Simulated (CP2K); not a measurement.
# One shape, several levels: triplet CHNO

Wanted: a comparison of 5 runs (UHF/3-21G, AM1, DFTB2, PM3, GFN1-xTB) of triplet CHNO. 

The calculation is run with CP2K 2026.2.

**Experimental background.**

Double ionization of gaseous HNCO, studied in an effusive jet by photoelectron–photoelectron coincidence at a photon energy of 40.8 eV, sets in at 32.2 ± 0.2 eV and peaks at 32.8 ± 0.3 eV [1]. The peak is reported as the vertical energy, and is therefore the figure to set beside a calculation at the neutral geometry. With the help of a calculation, the band is assigned to the ³A″ ground state of HNCO²⁺, formed by removing one electron each from the 2a″ and 9a′ orbitals [1]. The vertical triple ionization energy is 65 ± 1 eV, derived from spectral onsets in multi-electron coincidence measurements involving C 1s hole and core–valence states [1].

Infrared bands of the monomer isolated in solid argon at 10 K lie at 3511.5 cm⁻¹ (N–H stretch, in a region containing a Fermi resonance doublet), 770.0 cm⁻¹ (HNC bend) and 573.5 cm⁻¹ (NCO bend) [4]. The antisymmetric NCO stretch is at 2259.0 cm⁻¹ [3][4]. For the N–H stretch, anharmonicity places the observed fundamental well below the harmonic frequency, and the argon matrix lowers it by roughly a further 30 cm⁻¹ from the gas-phase position.

A pure HNCO multilayer on gold at 17 K, examined by reflection–absorption infrared spectroscopy, absorbs at 2240 cm⁻¹ (N=C=O asymmetric stretch) and at 3231, 3362 and 3554 cm⁻¹, all three assigned to N–H stretching [2]. These bands belong to the molecular solid and not to the free molecule; hydrogen bonding probably accounts for the two lower N–H positions. The 3554 cm⁻¹ band lies above that of the argon-isolated monomer, which is unusual for a hydrogen-bonded N–H stretch and makes its assignment doubtful.

Sources

[1] "Double and triple ionization of isocyanic acid" (2019, arXiv:1908.11441)
[2] "Hydrogenation at low temperatures does not always lead to saturation: the case of HNCO" (2015, arXiv:1502.03282)
[3] "Structure and IR Spectroscopic Properties of HNCO Complexes with SO2 Isolated in Solid Argon" (2021, doi:10.3390/molecules26216441)
[4] "Experimental FTIR-MI and Theoretical Studies of Isocyanic Acid Aggregates" (2023, doi:10.3390/molecules28031430)

This is context; the session makes no direct comparison.

### 1 Starting point

CHNO has 4 atoms, charge 0, and is taken as a triplet. SMILES of the parent species: `N=C=O`. Geometry: relaxed at PBE0-D4/def2-TZVP. That shape belongs to the parent species and isn't relaxed for this state.

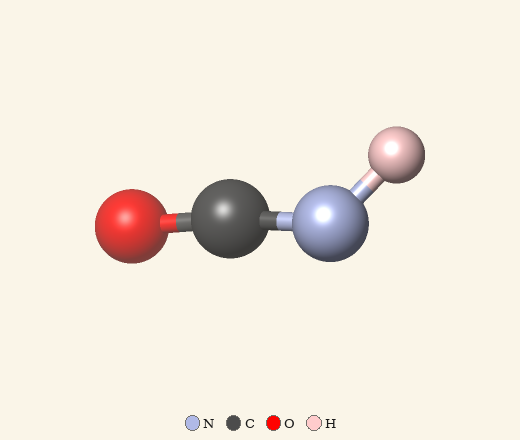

The structure, seen from a chosen angle (nitrogen light blue, carbon dark grey, oxygen red, hydrogen pink).

### 2 A single-point energy at UHF/3-21G (run 1)

The input, molecule.xyz:

```xyz
4

N      0.505000    -0.390800    -0.422600
C     -0.462300     0.160800     0.046400
O     -1.461800     0.645200     0.383400
H      1.419000    -0.415200    -0.007200
```

The input, qs.inp:

```
&FORCE_EVAL
  METHOD Quickstep
  &DFT
    BASIS_SET_FILE_NAME ./3_21g.basis
    POTENTIAL_FILE_NAME POTENTIAL
    MULTIPLICITY 3
    UKS T
    &QS
      METHOD GAPW
      EPS_DEFAULT 1.0E-10
    &END QS
    &MGRID
      CUTOFF 280
      REL_CUTOFF 50
      NGRIDS 4
    &END MGRID
    &POISSON
      PERIODIC NONE
      POISSON_SOLVER MULTIPOLE
    &END POISSON
    &SCF
      SCF_GUESS ATOMIC
      EPS_SCF 1.0E-07
      MAX_SCF 40
      &OT
        MINIMIZER CG
        PRECONDITIONER FULL_SINGLE_INVERSE
      &END OT
      &OUTER_SCF
        EPS_SCF 1.0E-07
        MAX_SCF 10
      &END OUTER_SCF
    &END SCF
    &XC
      &XC_FUNCTIONAL NONE
      &END XC_FUNCTIONAL
      &HF
        FRACTION 1
        &SCREENING
          EPS_SCHWARZ 1.0E-10
        &END SCREENING
        &MEMORY
          MAX_MEMORY 1050
        &END MEMORY
      &END HF
    &END XC
    &PRINT
      &MOMENTS
        PERIODIC F
        REFERENCE COM
        MAX_MOMENT 1
      &END MOMENTS
      &MO_CUBES
        NLUMO 3
        NHOMO -1
        WRITE_CUBE F
      &END MO_CUBES
      &LOWDIN ON
      &END LOWDIN
      &HIRSHFELD OFF
      &END HIRSHFELD
    &END PRINT
  &END DFT
  &SUBSYS
    &CELL
      ABC 9.9 8.1 7.8
      PERIODIC NONE
    &END CELL
    &TOPOLOGY
      COORD_FILE_NAME molecule.xyz
      COORD_FILE_FORMAT XYZ
      &CENTER_COORDINATES
      &END CENTER_COORDINATES
    &END TOPOLOGY
    &KIND N
      BASIS_SET 3-21G
      POTENTIAL ALL
      LEBEDEV_GRID 194
      RADIAL_GRID 100
    &END KIND
    &KIND C
      BASIS_SET 3-21G
      POTENTIAL ALL
      LEBEDEV_GRID 194
      RADIAL_GRID 100
    &END KIND
    &KIND O
      BASIS_SET 3-21G
      POTENTIAL ALL
      LEBEDEV_GRID 194
      RADIAL_GRID 100
    &END KIND
    &KIND H
      BASIS_SET 3-21G
      POTENTIAL ALL
      LEBEDEV_GRID 194
      RADIAL_GRID 100
    &END KIND
  &END SUBSYS
&END FORCE_EVAL

&GLOBAL
  PROJECT_NAME qs
  RUN_TYPE ENERGY
  PRINT_LEVEL MEDIUM
&END GLOBAL
```

Run with:

```console
OMP_NUM_THREADS=1 cp2k.psmp -i qs.inp -o qs.out
```

Standard output:

```text
CP2K| version string:                                       CP2K version 2026.2
[...]
 GLOBAL| Method name                                                        CP2K
[...]
 GLOBAL| Run type                                                         ENERGY
[...]
 DFT| Spin unrestricted (spin-polarized) Kohn-Sham calculation               UKS
 DFT| Multiplicity                                                             3
[...]
 DFT| Charge                                                                   0
[...]
 QS| Method:                                                                GAPW
[...]
 QS| Density cutoff [a.u.]:                                                140.0
[...]
 QS| Relative density cutoff [a.u.]:                                        25.0
[...]
                             - Atoms:                                          4
[...]
                             - Spherical basis functions:                     29
[...]
 Number of electrons:                                                         12
[...]
     1 OT CG       0.80E-01    0.6     0.49975536      -159.2558747730 -1.59E+02
[...]
    13 OT CG       0.39E-01    0.2     0.00000010      -166.6172309379 -2.56E-13
  *** SCF run converged in    13 steps ***
[...]
  Overlap energy of the core charge distribution:               0.00001528126588
  Self energy of the core charge distribution:               -151.23291754897375
  Core Hamiltonian energy:                                    -19.65713461212045
  Hartree energy:                                              48.10681213230364
  Exchange-correlation energy:                                  0.00000000000000
  Hartree-Fock Exchange energy:                               -20.37951804103700
[...]
                     Mulliken Population Analysis
 #  Atom  Element  Kind  Atomic population (alpha,beta) Net charge  Spin moment
       1     N        1         4.200132     3.329512    -0.529644     0.870620
       2     C        2         2.824003     2.557889     0.618108     0.266114
       3     O        3         4.600609     3.805617    -0.406226     0.794992
       4     H        4         0.375256     0.306982     0.317761     0.068274
 # Total charge and spin       12.000000    10.000000    -0.000000     2.000000
[...]
  Dipole moment [Debye]
    X=  0.2084470E+01 Y= -0.2865548E+00 Z=  0.5584756E+00  Total=      2.1769301
[...]
 HOMO - LUMO gap [eV] :   12.826991
 ENERGY| Total FORCE_EVAL ( QS ) energy [hartree]           -166.617230937886688
[...]
```

Run time: 2.4 min. Hardware: 1 thread of Arm Neoverse V1, shared host; peak memory 0.38 GiB.

### 3 A single-point energy at AM1 (run 2)

molecule.xyz is that of step 2.

The input, calc.inp:

```
&GLOBAL
  PROJECT_NAME calc
  RUN_TYPE ENERGY
  PRINT_LEVEL MEDIUM
&END
&FORCE_EVAL
  METHOD QUICKSTEP
  &DFT
    MULTIPLICITY 3
    UKS T
    &QS
      METHOD AM1
      EPS_DEFAULT 1.0E-10
      &SE
        &COULOMB
          CUTOFF [angstrom] 50
          RC_RANGE [angstrom] 0
        &END
        &EXCHANGE
          CUTOFF [angstrom] 50
          RC_RANGE [angstrom] 0
        &END
      &END
    &END
    &POISSON
      PERIODIC NONE
      POISSON_SOLVER ANALYTIC
    &END
    &SCF
      SCF_GUESS ATOMIC
      EPS_SCF 1.0E-06
      MAX_SCF 150
      ADDED_MOS 2
      &DIAGONALIZATION
        ALGORITHM STANDARD
      &END
      &MIXING
        METHOD DIRECT_P_MIXING
        ALPHA 0.4
      &END
    &END
    &PRINT
      &MOMENTS
        PERIODIC F
        REFERENCE COM
        MAX_MOMENT 1
      &END
      &MO ON
        ENERGIES T
        OCCUPATION_NUMBERS T
        NDIGITS 6
        &EACH
          QS_SCF 0
        &END
        ADD_LAST NUMERIC
      &END
      &HIRSHFELD OFF
      &END
    &END
  &END
  &SUBSYS
    &CELL
      ABC 10.9 9.1 8.8
      PERIODIC NONE
    &END
    &TOPOLOGY
      COORD_FILE_NAME molecule.xyz
      COORD_FILE_FORMAT XYZ
      &CENTER_COORDINATES
      &END
    &END
  &END
&END
```

Run with:

```console
OMP_NUM_THREADS=1 cp2k.psmp -i calc.inp > calc.out 2>&1
```

Standard output:

```text
CP2K| version string:                                       CP2K version 2026.2
[...]
 GLOBAL| Method name                                                        CP2K
[...]
 GLOBAL| Run type                                                         ENERGY
[...]
                             - Atoms:                                          4
[...]
                             - Spherical basis functions:                     13
[...]
 Number of electrons:                                                          9
[...]
     1 P_Mix/Diag. 0.40E+00    0.0     0.41287875       -20.2319334176 -2.02E+01
[...]
    34 DIIS/Diag.  0.68E-06    0.0     0.00000091       -24.4362831265 -1.98E-11
  *** SCF run converged in    34 steps ***
  Core-core repulsion energy [eV]:                            698.92978288031304
  Core Hamiltonian energy [eV]:                             -1073.50195966860724
  Two-electron integral energy [eV]:                         -580.74580678974371
  Electronic energy [eV]:                                   -1363.87486306347910
  Total energy [eV]:                                         -664.94508018316606
  Atomic reference energy [eV]:                               667.87219743699029
  Heat of formation [kcal/mol]:                                67.50093278947600
[...]
 SE_DIPOLE| Moment [Debye]         -1.89465667       0.10990129      -0.75837328
 SE_DIPOLE| Derivative [a.u.]       0.00000000       0.00000000       0.00000000
 ENERGY| Total FORCE_EVAL ( QS ) energy [hartree]            -24.436283126517822
[...]
```

Run time: 0.32 s. Hardware: 1 thread of Arm Neoverse V1, shared host.

Runs 3 to 4 aren't shown in full; the table further down has their settings and results.

### 4 The energy at GFN1-xTB (run 5)

molecule.xyz is that of step 3.

The input, job.inp:

```
&GLOBAL
 PROJECT_NAME job
 RUN_TYPE ENERGY
 PRINT_LEVEL MEDIUM
&END GLOBAL

&FORCE_EVAL
 METHOD QUICKSTEP
 &DFT
  MULTIPLICITY 3
  SPIN_POLARIZED T
  &QS
   METHOD XTB
   EPS_DEFAULT 1.0E-10
   &XTB
    GFN_TYPE 1
    CHECK_ATOMIC_CHARGES F
   &END XTB
  &END QS
  &POISSON
   PERIODIC NONE
   POISSON_SOLVER ANALYTIC
  &END POISSON
  &SCF
   SCF_GUESS ATOMIC
   EPS_SCF 1.0E-07
   MAX_SCF 50
   &OT
    MINIMIZER DIIS
    PRECONDITIONER FULL_ALL
   &END OT
   &OUTER_SCF
    EPS_SCF 1.0E-07
    MAX_SCF 8
   &END OUTER_SCF
  &END SCF
  &PRINT
   &MOMENTS
    PERIODIC F
    REFERENCE COM
    MAX_MOMENT 1
   &END MOMENTS
   &MO_CUBES
    NLUMO 1
    NHOMO -1
    WRITE_CUBE F
   &END MO_CUBES
   &HIRSHFELD OFF
   &END HIRSHFELD
  &END PRINT
 &END DFT
 &SUBSYS
  &CELL
   ABC 14.9 13.1 12.8
   PERIODIC NONE
  &END CELL
  &TOPOLOGY
   COORD_FILE_NAME molecule.xyz
   COORD_FILE_FORMAT XYZ
   &CENTER_COORDINATES
   &END CENTER_COORDINATES
  &END TOPOLOGY
 &END SUBSYS
&END FORCE_EVAL
```

Run with:

```console
OMP_NUM_THREADS=1 cp2k.psmp -i job.inp > job.out 2>&1
```

Standard output:

```text
CP2K| version string:                                       CP2K version 2026.2
[...]
 GLOBAL| Method name                                                        CP2K
[...]
 GLOBAL| Run type                                                         ENERGY
[...]
                             - Atoms:                                          4
[...]
                             - Spherical basis functions:                     14
[...]
 Number of electrons:                                                          9
[...]
     1 OT DIIS     0.15E+00    0.0     0.13852624       -10.1354101816 -1.01E+01
[...]
    18 OT DIIS     0.15E+00    0.0     0.00000003       -10.2992823665 -4.62E-13
  *** SCF run converged in    18 steps ***
[...]
 TB_DIPOLE| Moment [Debye]          2.76931380      -0.89069813      -0.15335113
 TB_DIPOLE| Derivative [a.u.]       0.00000000       0.00000000       0.00000000
[...]
 ENERGY| Total FORCE_EVAL ( QS ) energy [hartree]            -10.299282366470974
[...]
```

Wall time 0.62 s (1 thread of Arm Neoverse V1, shared host).

### 5 Overview of the runs

| run | level | scheme | SCF convergence threshold | SCF iteration cap | energy (Eh) | dipole moment (D) | HOMO energy (eV) | wall time |
| --- | --- | --- | --- | --- | --- | --- | --- | --- |
| 1 | UHF/3-21G | GAPW | 1e-07 | 40 | -166.617231 | 2.18 | -5.81 | 2.4 min |
| 2 | AM1 | – | 1e-06 | 150 | -24.436283 | 2.04 | -7.67 | 0.32 s |
| 3 | DFTB2 | – | 1e-07 | 40 | -7.510069 | 1.62 | – | 1.2 s |
| 4 | PM3 | – | 1e-06 | 100 | -21.495711 | 1.18 | -6.50 | 0.38 s |
| 5 | GFN1-xTB | – | 1e-07 | 50 | -10.299282 | 2.91 | -6.39 | 0.62 s |

### 6 Results

```
                                        quantity         value
                             run 5: total energy  -10.29928 Eh
run 5: dipole moment (from atomic charges alone)        2.91 D
       run 5: HOMO energy (highest over α and β)      -6.39 eV
                        run 5: dispersion energy  -1.56 kJ/mol
```

The dipole moment runs from 1.18 D (PM3) to 2.91 D (GFN1-xTB). Spin contamination of the reference: run 1 ⟨S²⟩ = 2.12. All runs together took 2.5 min, the longest 2.4 min.
